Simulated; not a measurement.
## Formation energy and levels of the substitutional impurity Na_Zn in ZnO (P6_3mc)

Aim: at which Fermi levels does Na_Zn in ZnO (P6_3mc) change its charge? The model is a cell of 72 host atoms with 1 Zn taken out and 1 Na put in.

Method: place-levels on r2SCAN runs: charge-transition levels and formation energies with image-charge correction and potential alignment at the atomic sites; PAW set soft_1.

The experiments to compare with:

“Band structure of ZnO from resonant x-ray emission spectroscopy” (2008, arxiv:0805.4641) quotes from earlier work for ZnO, wurtzite (bulk crystal): band gap (fundamental direct gap at Gamma, experimental literature value) 3.4 eV [Rounded literature value quoted in passing for comparison with theory; sample, method and …].

**1. The starting structure**

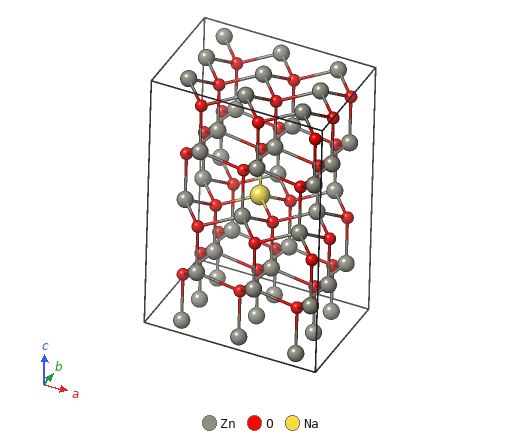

The cell as given, slightly off an axis (zinc grey, oxygen red, sodium yellow). Some periodic images of atoms are drawn too.

The cell holds 72 atoms: 35 Zn, 36 O and 1 Na. Cell: a = 9.705 Å, b = 9.705 Å, c = 10.424 Å, α = 90.0°, β = 90.0°, γ = 120.0°. It derives from ZnO (space group P6_3mc). Nearest the centre at fractional (0.444, 0.556, 0.500): Na38 at 0.00 Å, O11 at 1.97 Å, O43 at 1.97 Å, O35 at 1.97 Å, O40 at 1.98 Å, Zn9 at 3.21 Å, Zn41 at 3.21 Å, Zn13 at 3.21 Å.

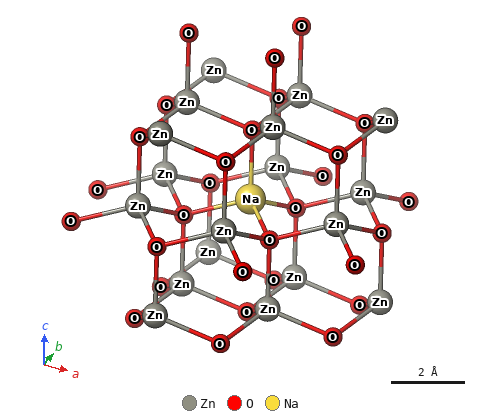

The atoms within 5 Å of the centre.

Screening for the image-charge correction: ε∞ = (5.30, 5.30, 5.34), ε0 = (10.07, 10.07, 10.93), from a response run on this crystal (DFPT, PBEsol) at that run's own cell.

The cell's shortest repeat is 9.7 Å.

**2. The runs of each charge state**

Levels follow from differences of total energies between charge states, each relaxed by itself.

Random displacements of about 0.05 Å break the site symmetry at the start, so that the relaxation can reach a distorted minimum if there is one. Forces are taken at one point at (¼, ¼, ¼). The cell holds 1 electron more than the neutral one, with a uniform background that keeps it neutral on the whole.

The sampling was tested on the host first: at the k-points planned (1x1x1 shifted 0.25 0.25 0.25) its energy lies -0.008 eV an atom from the dense-mesh value, under the bound of 0.02 eV set for this test; that bounds the host's error, not the defect's.

One of the inputs; charge, spin and start change from state to state.

Input file qm1.relax/input.yaml:

```yaml
crystal:
  lattice:
    - [9.70468648, 0.0, 0.0]
    - [-4.85234324, 8.40450503, 0.0]
    - [0.0, 0.0, 10.424417]
  atoms:
    - { symbol: Zn, position: [0.22222222, 0.11111111, 0.25020876] }
    - { symbol: Zn, position: [0.11111111, 0.22222222, 0.00020876] }
[... 3 atom lines left out ...]
    - { symbol: Zn, position: [0.11111111, 0.22222222, 0.50020876] }
[... 2 atom lines left out ...]
    - { symbol: Zn, position: [0.22222222, 0.44444444, 0.25020876] }
[... 1 atom line left out ...]
    - { symbol: O, position: [0.22222222, 0.44444444, 0.43994624] }
[... 1 atom line left out ...]
    - { symbol: Zn, position: [0.22222222, 0.44444444, 0.75020876] }
    - { symbol: Zn, position: [0.11111111, 0.55555556, 0.50020876] }
[... 4 atom lines left out ...]
    - { symbol: O, position: [0.22222222, 0.77777778, 0.43994624] }
[... 10 atom lines left out ...]
    - { symbol: Zn, position: [0.44444444, 0.22222222, 0.50020876] }
[... 2 atom lines left out ...]
    - { symbol: Zn, position: [0.55555556, 0.44444444, 0.25020876] }
[... 1 atom line left out ...]
    - { symbol: O, position: [0.55555556, 0.44444444, 0.43994624] }
    - { symbol: O, position: [0.44444444, 0.55555556, 0.18994624] }
    - { symbol: Zn, position: [0.55555556, 0.44444444, 0.75020876] }
    - { symbol: Na, position: [0.44444444, 0.55555556, 0.50020876] }
[... 1 atom line left out ...]
    - { symbol: O, position: [0.44444444, 0.55555556, 0.68994624] }
    - { symbol: Zn, position: [0.55555556, 0.77777778, 0.25020876] }
[... 1 atom line left out ...]
    - { symbol: O, position: [0.55555556, 0.77777778, 0.43994624] }
[... 1 atom line left out ...]
    - { symbol: Zn, position: [0.55555556, 0.77777778, 0.75020876] }
    - { symbol: Zn, position: [0.44444444, 0.88888889, 0.50020876] }
[... 15 atom lines left out ...]
    - { symbol: Zn, position: [0.77777778, 0.55555556, 0.50020876] }
[... 4 atom lines left out ...]
    - { symbol: O, position: [0.88888889, 0.77777778, 0.43994624] }
[... 2 atom lines left out ...]
    - { symbol: Zn, position: [0.77777778, 0.88888889, 0.50020876] }
[... 1 atom line left out ...]
    - { symbol: O, position: [0.77777778, 0.88888889, 0.68994624] }
  host:
    repeats: [3, 3, 2]
    atoms:
      - { symbol: Zn, position: [0.66666667, 0.33333333, 0.50041752] }
      - { symbol: Zn, position: [0.33333333, 0.66666667, 0.00041752] }
      - { symbol: O, position: [0.66666667, 0.33333333, 0.87989248] }
      - { symbol: O, position: [0.33333333, 0.66666667, 0.37989248] }
total_charge: -1
basis:
  ecutwfc: 500
  xc_grid: 2
hamiltonian:
  xc: r2scan
  pseudopotentials: { kind: paw, paw: { folder: soft_1 } }
kpoints:
  mp_grid: { grid: [1, 1, 1], shift: [0.25, 0.25, 0.25] }
scf:
  occupations: { method: fixed }
  max_iter: 100
output:
  forces: true
  charged_corrections:
    epsilon: [5.3, 5.3, 5.34]
    static_epsilon: [10.07, 10.07, 10.93]
    defect_position: [0.444444, 0.555556, 0.500209]
relax:
  f_tol: 0.02
  max_steps: 80
  random_displacement: { amplitude: 0.05, seed: 7919 }
checkpoint:
  write: "../qm1.relax.run"
  compress: false
  write_wavefunctions: true
  write_every: 100000
```

Command:

```sh
dft run input.yaml --threads 8 --pin off --max-ram 15073MiB --backend cpu --events-out ev --progress --plain --runs-dir out
```

The relaxed structure is kept and the sampling changed to a 2×2×2 shifted mesh.

The run of this state that the levels use, under r2SCAN:

Input file qm1.point/input.yaml:

```yaml
crystal:
  checkpoint: "../qm1.relax.run"
  host: checkpoint
total_charge: -1
basis:
  ecutwfc: 500
  xc_grid: 2
hamiltonian:
  xc: r2scan
  pseudopotentials: { kind: paw, paw: { folder: soft_1 } }
kpoints:
  mp_grid: { grid: [2, 2, 2], shift: [0.5, 0.5, 0.5] }
scf:
  occupations: { method: fermi_dirac, width: 0.01 }
  max_iter: 100
output:
  forces: true
  eigenvalues: true
  charged_corrections:
    epsilon: [5.3, 5.3, 5.34]
    static_epsilon: [10.07, 10.07, 10.93]
    defect_position: [0.444444, 0.555556, 0.500209]
  eigenstates: { localisation: true }
  populations: true
  band_densities: [{ bands: [v1, v1] }, { bands: [c1, c1] }]
  write_density: true
  write_potential: true
  volumetric_format: npy
checkpoint:
  read: "../qm1.relax.run"
  write: "../qm1.point.run"
  compress: false
  write_wavefunctions: false
  write_every: 100000
```

Relaxations under r2SCAN at one point at (¼, ¼, ¼); times on 8 threads of Arm Neoverse V1, shared host:

```
charge  moment (μB)  occupations    outcome  steps  largest displacement against the far atoms (Å)     time
    −1            0        fixed  converged      6                                            0.22  2.5 min
     0            1        fixed  converged      5                                            0.22  4.9 min
    +1            0        fixed  converged      5                                            0.22  2.4 min
    +1            2        fixed  converged      6                                            0.21  5.8 min
```

Single points under r2SCAN at a 2×2×2 shifted mesh; times on 8 threads of Arm Neoverse V1, shared host:

```
charge  moment (μB)  occupations    outcome     time
    −1            0  fermi-dirac  converged  2.1 min
     0            1  fermi-dirac  converged  6.1 min
    +1            0  fermi-dirac  converged  2.9 min
    +1            2  fermi-dirac  converged  6.2 min
```

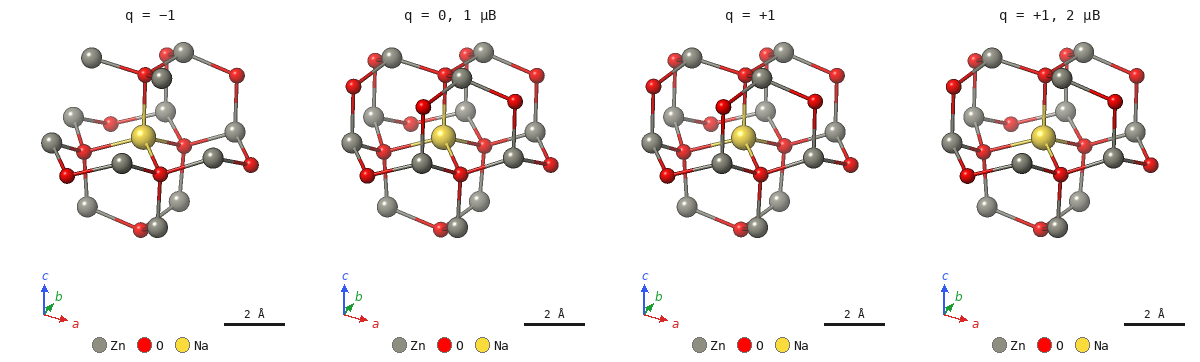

The structures near the centre after relaxation with r2SCAN, by charge.

Distances (Å) from Na38 to the nearest atoms after relaxation with r2SCAN:

```
charge  moment (μB)      1.      2.      3.      4.       5.       6.
    −1            0  O 2.16  O 2.16  O 2.16  O 2.19  Zn 3.21  Zn 3.21
     0            1  O 2.17  O 2.17  O 2.18  O 2.19  Zn 3.22  Zn 3.22
    +1            0  O 2.18  O 2.18  O 2.18  O 2.20  Zn 3.22  Zn 3.22
    +1            2  O 2.18  O 2.18  O 2.18  O 2.20  Zn 3.22  Zn 3.22
```

**3. Levels against the band edges, r2SCAN**

A charged cell interacts with its images and the background, and its potential has another zero than the host's. place-levels removes the first by a point-charge model, screened by the static dielectric constant since the ions have relaxed around the charge, and the second by comparing potentials at atoms far from the defect.

The host is a run of the defect-free crystal in the same cutoffs, grids and k-points, so that basis and sampling errors cancel in part in the differences. The host is run in a cell of 4 atoms on a matching mesh. Its band edges are searched through the zone by a band path, so the gap is smaller than, or equal to, that on the mesh. Chemical potentials are energies per atom of Zn (hcp) and Na (bcc), run with the same functional and cutoff.

Input file levels.point.yaml:

```yaml
host:
  run: host.point.run
states: [qm1.point.run, q0_M1.point.run, qp1.point.run, qp1_M2.point.run]
geometry_from:
  qm1.point.run: qm1.relax.run
  q0_M1.point.run: q0_M1.relax.run
  qp1.point.run: qp1.relax.run
  qp1_M2.point.run: qp1_M2.relax.run
  host.point.run: host.relax.run
chemical_potentials:
  Zn:
    energy: -3325.676395
    dataset: "<sha256 of the dataset>"
  Na:
    energy: -1488.616329
    dataset: <sha256 of the dataset>
epsilon: [5.3, 5.3, 5.34]
static_epsilon: [10.07, 10.07, 10.93]
vertical:
  - { from: qm1.point.run, to: qm1.point_neutral.run }
  - { from: qp1.point.run, to: qp1.point_neutral.run }
  - { from: qp1_M2.point.run, to: qp1_M2.point_neutral.run }
```

Command:

```sh
dft place-levels levels.point.yaml -- --threads 8 --pin off --max-ram 15073MiB
```

Numbers of over 12 decimals in the logs are rounded to 6 here.

The program printed:

```text
[... repeated set-up lines and file paths are left out, and long positions are rounded to six places ...]
(+1/0) 0.000 eV above the valence edge (-0.145 eV without the band-filling correction), 1.235 eV under the conduction edge
(0/-1) 0.115 eV above the valence edge, 1.120 eV under the conduction edge
formation energy of charge +1: +1.742 eV with the Fermi level at the valence edge
formation energy of charge 0: +1.742 eV with the Fermi level at the valence edge
formation energy of charge -1: +1.857 eV with the Fermi level at the valence edge
vertical -1 to 0: no energy, since no alignment is typed
  the change from vertical[0].from (qm1.point.run) to vertical[0].to (qm1.point_neutral.run): by its potential at epsilon [5.3, 5.3, 5.34] it stands at 0.524 0.475 0.434, with an rms radius of about 5.0 Å (3.0 3.0 2.6 Å across the planes of the cell's [...]
vertical +1 to 0: no energy, since no alignment is typed
  the change from vertical[1].from (qp1.point.run) to vertical[1].to (qp1.point_neutral.run): by its potential at epsilon [5.3, 5.3, 5.34] it stands at 0.471 0.532 0.499, with an rms radius of about 6.6 Å (3.6 3.6 4.2 Å across the planes of the cell's [...]
vertical +1 to 0: no energy, since no alignment is typed
  the change from vertical[2].from (qp1_M2.point.run) to vertical[2].to (qp1_M2.point_neutral.run): by its potential at epsilon [5.3, 5.3, 5.34] it stands at 0.503 0.497 0.461, with an rms radius of about 5.3 Å (2.7 2.7 3.6 Å across the planes of the cell's [...]
  edges by r2scan, gap 1.235 eV; the host is sampled to repeats of 19.41 Å
  the defect's cells are sampled to repeats of 19.41 Å, like sampling
  charge +1: -138385.5480 eV with its correction of -0.100 eV, at epsilon [10.07, 10.07, 10.93], aligned at sites: -0.3094 eV, mean over 33 atomic sites at or beyond 4.85 Å from the defect at [0.4444, 0.5556, 0.5002], with -0.006608 for the charge's moments [...]
  states[2] (qp1.point.run): levels filled in part (TS 0.011 eV): its energy is of no whole electron's
  charge 0: +0.000 eV for its dipole among its images, +0.000 omitted
  states[1] (q0_M1.point.run): levels filled in part (TS 0.007 eV): its energy is of no whole electron's
  charge -1: -138371.7426 eV with its correction of +0.278 eV, at epsilon [10.07, 10.07, 10.93], aligned at sites: -0.0685 eV, mean over 33 atomic sites at or beyond 4.85 Å from the defect at [0.4444, 0.5556, 0.5002], with +0.003977 for the charge's moments [...]
  charge +1: states[3] (qp1_M2.point.run) stands 0.062 eV higher, with a moment of 2.00 μB against 0.00
  states[3] (qp1_M2.point.run): levels filled in part (TS 0.006 eV): its energy is of no whole electron's
  of states[2] (qp1.point.run): it parts from the run at its places by a charge that spreads by about 3.6 Å along one vector (1.5 Å or more is wide), by its potential at epsilon [5.3, 5.3, 5.34], taken for that of held ions (one typed too small widens it), [...]
  of states[1] (q0_M1.point.run): its moments are held at its close (magnetization.spin_locking), by a field of 0.011 eV a Bohr magneton, and its energy and levels are of the state that this holds: a run that lets them go can end lower; [...]
  of states[0] (qm1.point.run): it parts from the run at its places by a charge that spreads by about 3 Å along one vector (1.5 Å or more is wide), by its potential at epsilon [5.3, 5.3, 5.34], taken for that of held ions (one typed too small widens it), [...]
  of states[3] (qp1_M2.point.run): it parts from the run at its places by a charge that spreads by about 3.6 Å along one vector (1.8 Å or more is wide), by its potential at epsilon [5.3, 5.3, 5.34], taken for that of held ions (one typed too small widens it), [...]
  of vertical[0].from (qm1.point.run): it parts from the run at its places by a charge that spreads by about 3 Å along one vector (1.5 Å or more is wide), by its potential at epsilon [5.3, 5.3, 5.34], taken for that of held ions (one typed too small widens [...]
  vertical[0].to (qm1.point_neutral.run): levels filled in part (TS 0.006 eV): its energy is of no whole electron's
  of vertical[0].to (qm1.point_neutral.run): its moments are held at its close (magnetization.spin_locking), by a field of 0.017 eV a Bohr magneton, and its energy and levels are of the state that this holds: a run that lets them go can end lower; [...]
  vertical[1].from (qp1.point.run): levels filled in part (TS 0.011 eV): its energy is of no whole electron's
  of vertical[1].from (qp1.point.run): its displacements don't fall off away from the defect: farther atoms stand 0.01 Å off the host's places. [...]
  vertical[1].to (qp1.point_neutral.run): levels filled in part (TS 0.007 eV): its energy is of no whole electron's
  of vertical[1].to (qp1.point_neutral.run): its displacements don't fall off away from the defect: farther atoms stand 0.01 Å off the host's places. [...]
  vertical[2].from (qp1_M2.point.run): levels filled in part (TS 0.006 eV): its energy is of no whole electron's
  of vertical[2].from (qp1_M2.point.run): its displacements don't fall off away from the defect: farther atoms stand 0.011 Å off the host's places. [...]
  vertical[2].to (qp1_M2.point_neutral.run): levels filled in part (TS 0.007 eV): its energy is of no whole electron's
  of vertical[2].to (qp1_M2.point_neutral.run): its displacements don't fall off away from the defect: farther atoms stand 0.011 Å off the host's places. [...]
```

Run time: 0.57 s. Hardware: 8 threads of Arm Neoverse V1, shared host.

(Part 1 of 2 ends here.)

[Logs are printed without paths, hosts, clocks, repeated set-up lines and the standing remarks that a program may print on its own settings, such as how far it seeks lower states.]

[Hosts, paths, dates, database ids (printed as entryN), source tags and the programs' standing remarks are cut or masked in the printed files.]

[Where a table of states has a column of steps, it counts the stored structures, which are thinned; the runs took as many ionic steps or more.]

[A defect's name tells the site on which it was built; relaxed atoms can leave that site.]

[For some hosts the program warned that the k-mesh of the response run may be too coarse for force constants and the static dielectric constant; such warnings are not shown here.]
